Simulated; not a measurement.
**PtSe2: what the settings do to the optical spectrum**

Aim: to see which settings the spectrum of PtSe2 depends on, and what each costs.

Method: DFT, PBE, plane-wave PAW, default files, scalar-relativistic, independent-particle optical response without local fields.

## Step 1: Starting point

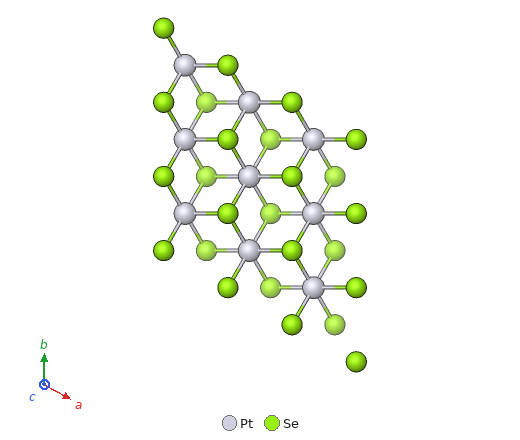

The cell as given, from above (platinum light grey, selenium green). 3×3×1 cells are drawn. Bonds to atoms that aren't drawn are left out. Some periodic images of atoms are drawn too.

The cell holds 3 atoms: 1 Pt and 2 Se. Its edges and angles: a = 3.724 Å, b = 3.724 Å, c = 28.862 Å, α = 90.0°, β = 90.0°, γ = 120.0°. It derives from PtSe2. One layer cut from layered PtSe2. Vacuum lies along c. The height across the vacuum is the one that the program set for its solve, not the one typed.

## Step 2: Relaxation

Spectra hang on bond lengths, so the cell is first brought to its minimum.

This step: DFT, PBE, plane-wave PAW, default files, scalar-relativistic, relaxation.

input.yaml

```yaml
crystal:
  lattice:
    - [3.724, 0.0, 0.0]
    - [-1.862, 3.2250786, 0.0]
    - [0.0, 0.0, 18.531]
  atoms:
    - { symbol: Pt, position: [0.33333333, 0.66666667, 0.5] }
    - { symbol: Se, position: [0.0, 0.0, 0.56829097] }
    - { symbol: Se, position: [0.66666667, 0.33333333, 0.43170903] }
  periodic: [true, true, false]
kpoints:
  mp_grid: { grid: [8, 8, 1] }
scf:
  occupations: { method: fermi_dirac, width: 0.05 }
hamiltonian:
  xc: pbe
  pseudopotentials: { kind: paw }
output:
  forces: true
  stress: true
relax:
  f_tol: 0.02
  max_steps: 50
  cell: {}
```

Launch:

```
dft run input.yaml --threads 4 --pin off --max-ram 8192MiB --backend cpu --events-out ev --progress --plain --runs-dir out
```

Numbers of over 12 decimals in the logs are rounded to 6 here.

What it wrote:

```text
[...]
F+E_penalty+E_count = -23462.36052204 eV   max|allowed force component| = 1.762e-3 eV/Å   (the final SCF, on the basis selected at the relaxed cell)
  cell:  # Å, volume = 350.9274 Å³
    - [3.746969, 0.0, 0]
    - [-1.873485, 3.244970, 0]
    - [0, 0, 28.86199986028]
  atoms:
    - { symbol: Pt, position: [0.333333, 0.666667, 0.321028] }
    - { symbol: Se, position: [0, 0, 0.366370] }
    - { symbol: Se, position: [0.666667, 0.333333, 0.275685] }
[key lines of the parts left out:]
SCF converged after 7 iterations
Free energy (F): -23462.360522 eV
Fermi energy:    -5.010881 eV
P = ½ c Tr σ = 0.0229 N/m
```

Wall time 7.3 s (4 threads of Arm Neoverse V2, shared host); peak memory 0.68 GiB.

With the open boundary the program solves in a cell lengthened to 28.9 Å along the normal; volumes below are of that cell.

The steps of the relaxation:

```
step  energy less that of the first step (eV)  largest force component (eV/Å)  volume (Å³)
   1                                   0.0000                          0.6715       346.64
   2                                  -0.0093                          0.5606       348.45
   3                                  -0.0396                          0.0316       350.49
   4                                  -0.0397                          0.0018       350.93
  5*                                  -0.0399                          0.0018       350.93
```

Relaxation steps marked * repeat the geometry before them on a plane-wave basis chosen anew for their cell, so energy and pressure can jump there.

Forces are held to the 12 operations that the run works with; a distortion that breaks them can't arise in this run.

| cell as run | before | after | change |
| --- | --- | --- | --- |
| a (Å) | 3.724 | 3.747 | +0.6 % |
| b (Å) | 3.724 | 3.747 | +0.6 % |

The atoms that moved most (Å, along periodic axes as changes of fractional coordinates times the final cell, across vacuum about the mean position):

| atom | dx | dy | dz | length |
| --- | --- | --- | --- | --- |
| Se2 | 0.000 | 0.000 | 0.043 | 0.043 |
| Se3 | 0.000 | 0.000 | -0.043 | 0.043 |

Final coordinates:

```xyz
3
Lattice="3.7470 0.0000 0.0000 -1.8735 3.2450 0.0000 0.0000 0.0000 28.8620" Properties=species:S:1:pos:R:3
Pt    0.0000    2.1633    9.2655
Se    0.0000    0.0000   10.5742
Se    1.8735    1.0817    7.9568
```

The relaxation ends with a largest force component of 0.0018 eV/Å.

## Step 3: Spectrum

The spectrum is a sum over vertical transitions between filled and empty bands at the fixed density, so many empty bands are needed.

This step: DFT, PBE, plane-wave PAW, default files, scalar-relativistic, independent-particle optical response without local fields.

input.yaml

```yaml
crystal:
  lattice:
    - [3.7469690896, 0.0, 0.0]
    - [-1.8734845448, 3.2449704188, 0.0]
    - [0.0, 0.0, 17.62]
  atoms:
    - { symbol: Pt, position: [0.3333333333, 0.6666666667, 0.5] }
    - { symbol: Se, position: [0.0, 0.0, 0.5742718256] }
    - { symbol: Se, position: [0.6666666667, 0.3333333333, 0.4257281744] }
kpoints:
  mp_grid: { grid: [8, 8, 1] }
scf:
  occupations: { method: fixed }
hamiltonian:
  xc: pbe
  pseudopotentials: { kind: paw }
output:
  optics:
    e_range: [0, 10]
    de: 0.05
    sigma: 0.1
    nscf_kmesh: { grid: [15, 15, 1] }
    bands: { spectra_wanted_up_to: 10 }
```

What it wrote:

```text
[...]
Crystal: 3 atoms, lattice volume = 214.238 Å³
Basis set: ecut = 420 eV, 4175 PW (Γ)
Bands: 30, of which v1, the nominal top of the filled ones, is band 25 counted from 1 (24 counted from 0)
[...]
k-points: 10 of 64
[...]
SCF 1 converged in 10 iterations: F = -23462.360504 eV  dr2 = 5.74e-13
[...]
SCF converged after 10 iterations
Free energy (F): -23462.360504 eV
[...]
Fermi energy:    -0.652810 eV
[...]
(head of the table of spectra)
# eps_inf(xx yy zz) = 7.090099 7.090099 3.694615
# eps_inf_bands = all
# eps_inf_summed_bands(xx yy zz) = 7.013669 7.013669 3.605985
# eps_inf_completed(xx yy zz) = 7.090099 7.090099 3.694615
# k_sum = mesh_cells
# eps2_relative_error = 0.0006
# eps_inf_relative_error = 0.0040
# f_sum_n_eff(xx yy zz) = 18.975949 18.975949 18.231513 of n_electrons = 50.000000
# f_sum_n_eff_momentum_only(xx yy zz) = 16.298386 16.298386 15.748504
# n_bands = 49
# n_bands_set_by = photon_energy
# valid_up_to_ev = 14.478456
# evaluated_top_ev = 116.400000
# all_electron_strengths = true
# band_completion = completed
# lanczos_steps = 11
# wanted_up_to_ev = 10.000000
# change_inside_cells = 0.0019 (estimated)
```

Run time: 22 s. Hardware: 4 threads; peak memory 1.1 GiB.

Read-outs, printed or worked out from the files:

```
static polarisability along x                         : 8.539 Å
onset (0.5 % absorbance, or the direct gap if higher) : 1.555 eV
strongest absorbance peak                             : 6.348 eV
peak absorbance                                       : 20.86 %
least direct gap on the mesh                          : 1.555 eV
bands summed                                          : 49
spectra valid up to                                   : 14.48 eV
program's estimate of the k-sum error in Im epsilon   : 0.06 %
electrons in the f-sum                                : 18.98
```

The absorbance of the free sheet, E ∥ x or y has structure finer than the step of the table below, so its rows give means over 0.5 eV, whole bins alone (the curve runs from 0 to 10 eV). Peaks (eV: height): 1.85: 20.0, 2.75: 16.2, 3.55: 11.9, 5.15: 7.79, 6.35: 20.9, 9.50: 7.83.

The absorbance of the free sheet, E ∥ x or y by photon energy; means over each step:

```
photon energy (eV)  absorbance of the free sheet, E ∥ x or y (%)
               1.0                                        7.3e-5
               1.5                                          6.89
               2.0                                          16.1
               2.5                                          12.5
               3.0                                          12.0
               3.5                                          10.3
               4.0                                          8.04
               4.5                                          6.02
               5.0                                          6.34
               5.5                                          6.46
               6.0                                          15.6
               6.5                                          16.8
               7.0                                          11.5
               7.5                                          6.30
               8.0                                          4.95
               8.5                                          4.57
               9.0                                          4.63
               9.5                                          7.08
```

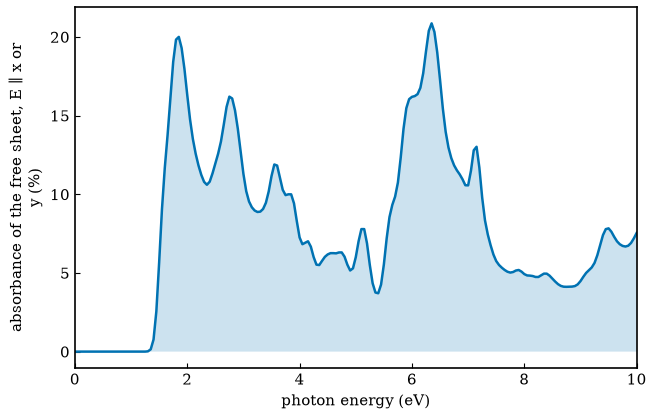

Absorbance of the free sheet, E ∥ x or y against photon energy.

## Step 4: Open boundary along the normal

A sheet's results per area should not hang on the cell's height; this step tests that.

input.yaml, as its differences from that of step 3:

```diff
@@ -9,2 +9,3 @@
     - { symbol: Se, position: [0.6666666667, 0.3333333333, 0.4257281744] }
+  periodic: [true, true, false]
 kpoints:
```

What it wrote:

```text
[...]
Crystal: 3 atoms, lattice volume = 353.027 Å³
Basis set: ecut = 420 eV, 6913 PW (Γ)
Bands: 30, of which v1, the nominal top of the filled ones, is band 25 counted from 1 (24 counted from 0)
[...]
k-points: 10 of 64
[...]
SCF 1 converged in 10 iterations: F = -23462.360554 eV  dr2 = 6.51e-13
[...]
SCF converged after 10 iterations
Free energy (F): -23462.360554 eV
[...]
Fermi energy:    -5.728650 eV
[...]
(head of the table of spectra)
# eps_inf(xx yy zz) = 4.695834 4.695834 2.635119
# eps_inf_bands = all
# eps_inf_summed_bands(xx yy zz) = 4.648051 4.648051 2.579488
# eps_inf_completed(xx yy zz) = 4.695834 4.695834 2.635119
# k_sum = mesh_cells
# eps2_relative_error = 0.0006
# eps_inf_relative_error = 0.0041
# f_sum_n_eff(xx yy zz) = 18.852372 18.852372 18.072522 of n_electrons = 50.000000
# f_sum_n_eff_momentum_only(xx yy zz) = 16.198463 16.198463 15.626972
# n_bands = 54
# n_bands_set_by = photon_energy
# valid_up_to_ev = 14.328463
# evaluated_top_ev = 116.400000
# all_electron_strengths = true
# band_completion = completed
# lanczos_steps = 10
# wanted_up_to_ev = 10.000000
# change_inside_cells = 0.0017 (estimated)
```

Run time: 40 s. Hardware: 4 threads; peak memory 1.2 GiB.

Read-outs, printed or worked out from the files:

- strongest absorbance peak: 6.350 eV
- peak absorbance: 20.93 %
- bands summed: 54
- spectra valid up to: 14.33 eV
- electrons in the f-sum: 18.85

The absorbance of the free sheet has structure finer than the step of the table below, so its rows give means over 0.5 eV, whole bins alone (the curve runs from 0 to 10 eV). Peaks (eV: height): base run 1.85: 20.0, 2.75: 16.2, 3.55: 11.9, 5.15: 7.79, 6.35: 20.9, 9.50: 7.83; open boundary along the normal 1.85: 20.0, 2.75: 16.2, 3.55: 11.9, 5.15: 7.86, 6.35: 20.9.

The runs together. Absorbance of the free sheet against photon energy; means over each step:

| photon energy (eV) | base run (%) | open boundary along the normal (%) |
| --- | --- | --- |
| 1.0 | 7.3e-5 | 7.3e-5 |
| 1.5 | 6.89 | 6.89 |
| 2.0 | 16.1 | 16.1 |
| 2.5 | 12.5 | 12.5 |
| 3.0 | 12.0 | 12.0 |
| 3.5 | 10.3 | 10.3 |
| 4.0 | 8.04 | 8.04 |
| 4.5 | 6.02 | 6.00 |
| 5.0 | 6.34 | 6.41 |
| 5.5 | 6.46 | 6.53 |
| 6.0 | 15.6 | 15.2 |
| 6.5 | 16.8 | 17.1 |
| 7.0 | 11.5 | 11.4 |
| 7.5 | 6.30 | 6.14 |
| 8.0 | 4.95 | 4.90 |
| 8.5 | 4.57 | 4.76 |
| 9.0 | 4.63 | 4.76 |
| 9.5 | 7.08 | 7.23 |

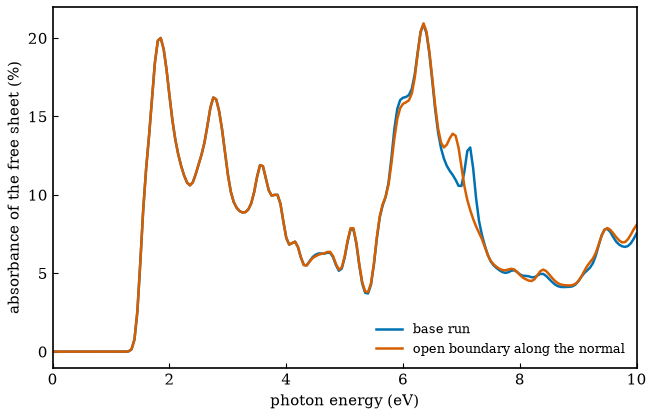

Absorbance of the free sheet against photon energy.

The static polarisability stays at 8.54 Å, the least direct gap stays at 1.55 eV, the onset stays at 1.55 eV and the strongest peak stays at 6.35 eV, at 1.8 times the base run's time.

## Step 5: Functional LDA

The cell stays as it is, so only the potential changes with the functional.

This step: DFT, LDA, plane-wave PAW, default files, scalar-relativistic, independent-particle optical response without local fields.

input.yaml, as its differences from that of step 4:

```diff
@@ -9,3 +9,2 @@
     - { symbol: Se, position: [0.6666666667, 0.3333333333, 0.4257281744] }
-  periodic: [true, true, false]
 kpoints:
@@ -15,3 +14,3 @@
 hamiltonian:
-  xc: pbe
+  xc: lda
   pseudopotentials: { kind: paw }
```

What it wrote:

```text
[...]
Crystal: 3 atoms, lattice volume = 214.238 Å³
Basis set: ecut = 420 eV, 4175 PW (Γ)
Bands: 30, of which v1, the nominal top of the filled ones, is band 25 counted from 1 (24 counted from 0)
[...]
k-points: 10 of 64
[...]
SCF 1 converged in 9 iterations: F = -23012.427315 eV  dr2 = 6.90e-12
[...]
SCF converged after 9 iterations
Free energy (F): -23012.427315 eV
[...]
Fermi energy:    -0.905345 eV
[...]
(head of the table of spectra)
# eps_inf(xx yy zz) = 7.485986 7.485986 3.752123
# eps_inf_bands = all
# eps_inf_summed_bands(xx yy zz) = 7.406704 7.406704 3.659166
# eps_inf_completed(xx yy zz) = 7.485986 7.485986 3.752123
# k_sum = mesh_cells
# eps2_relative_error = 0.0005
# eps_inf_relative_error = 0.0040
# f_sum_n_eff(xx yy zz) = 18.844669 18.844669 18.036236 of n_electrons = 50.000000
# f_sum_n_eff_momentum_only(xx yy zz) = 16.205102 16.205102 15.614489
# n_bands = 48
# n_bands_set_by = photon_energy
# valid_up_to_ev = 14.508368
# evaluated_top_ev = 115.550000
# all_electron_strengths = true
# band_completion = completed
# lanczos_steps = 11
# wanted_up_to_ev = 10.000000
# change_inside_cells = 0.0022 (estimated)
```

It took 23 s on 4 threads; peak memory 1.1 GiB.

Numbers from this step:

```
static polarisability along x                         : 9.094 Å
onset (0.5 % absorbance, or the direct gap if higher) : 1.484 eV
strongest absorbance peak                             : 1.759 eV
peak absorbance                                       : 20.10 %
least direct gap on the mesh                          : 1.484 eV
bands summed                                          : 48
spectra valid up to                                   : 14.51 eV
program's estimate of the k-sum error in Im epsilon   : 0.05 %
electrons in the f-sum                                : 18.84
```

The absorbance of the free sheet has structure finer than the step of the table below, so its rows give means over 0.5 eV, whole bins alone (the curve runs from 0 to 10 eV). Peaks (eV: height): base run 1.85: 20.0, 2.75: 16.2, 3.55: 11.9, 5.15: 7.79, 6.35: 20.9, 9.50: 7.83; functional LDA 1.75: 20.1, 2.75: 16.2, 3.50: 11.8, 5.10: 8.03, 6.20: 19.7, 9.50: 8.22.

The runs together. The absorbance of the free sheet by photon energy; means over each step:

```
photon energy (eV)  base run (%)  functional LDA (%)
               0.5             0                   0
               1.0        7.3e-5             0.00304
               1.5          6.89                9.87
               2.0          16.1                14.8
               2.5          12.5                12.6
               3.0          12.0                11.3
               3.5          10.3                10.4
               4.0          8.04                7.72
               4.5          6.02                6.38
               5.0          6.34                6.58
               5.5          6.46                8.49
               6.0          15.6                16.9
               6.5          16.8                15.3
               7.0          11.5                10.1
               7.5          6.30                6.38
               8.0          4.95                4.60
               8.5          4.57                4.57
               9.0          4.63                4.99
               9.5          7.08                7.41
```

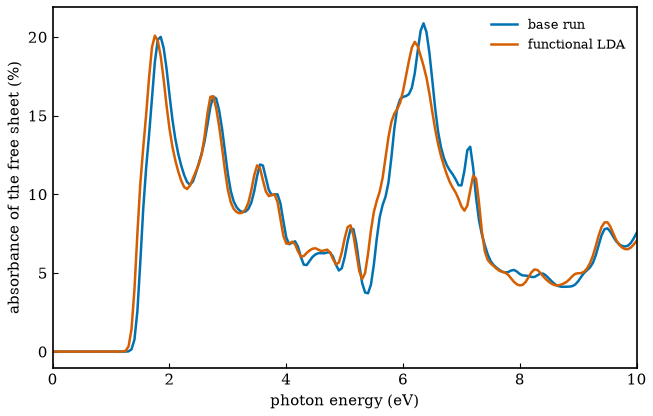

Absorbance of the free sheet against photon energy.

The static polarisability goes from 8.54 to 9.09 Å, the least direct gap goes from 1.55 to 1.48 eV, the onset goes from 1.55 to 1.48 eV and the strongest peak, at 6.35 eV before, now lies at 1.76 eV (another peak of like height takes the lead), at about the same cost.

[end of part 1 of 2]

[Logs are printed without paths, hosts, clocks, repeated set-up lines and the standing remarks that a program may print on its own settings, such as how far it seeks lower states.]

[Hosts, paths, dates, database ids (printed as entryN), source tags and the programs' standing remarks are cut or masked in the printed files.]
